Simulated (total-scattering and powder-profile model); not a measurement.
# G(r) of KCrCl₃ with X-rays and with neutrons

KCrCl₃ in the tetragonal space group P4mm, a = 4.978 Å and c = 4.971 Å (computed by DFT). Both functions were computed from this structure, cut at Q = 18 Å⁻¹.

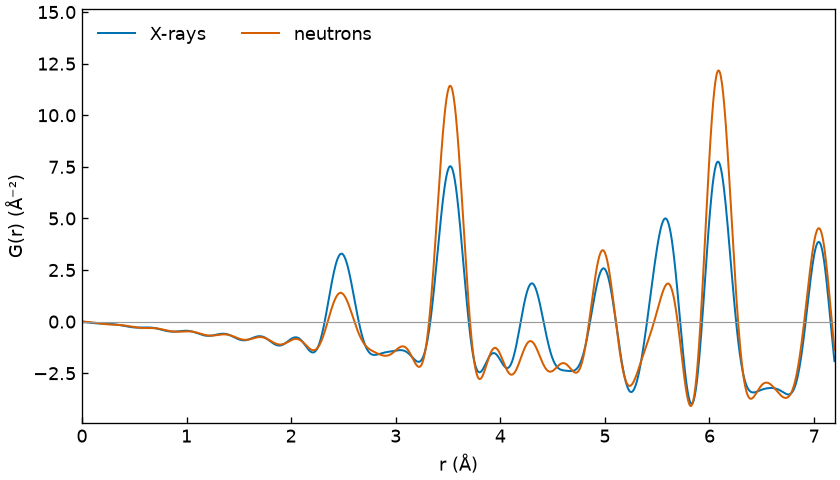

Every pair of atoms contributes at the same distance to both curves, but not with the same weight, since it counts by the product of what both atoms scatter. Cr–Cr pairs, nearest at 4.97 Å, have a weight of 1.63 with X-rays and 0.25 with neutrons (1 would be a pair of average scatterers). X-rays weigh atoms by their electrons (Cr 24, K 19 and Cl 17), neutrons by nuclear scattering lengths (Cr 3.6 fm, K 3.7 fm and Cl 9.6 fm). The structure is taken as given: this run doesn't tell whether it is the form that the compound takes at room conditions.
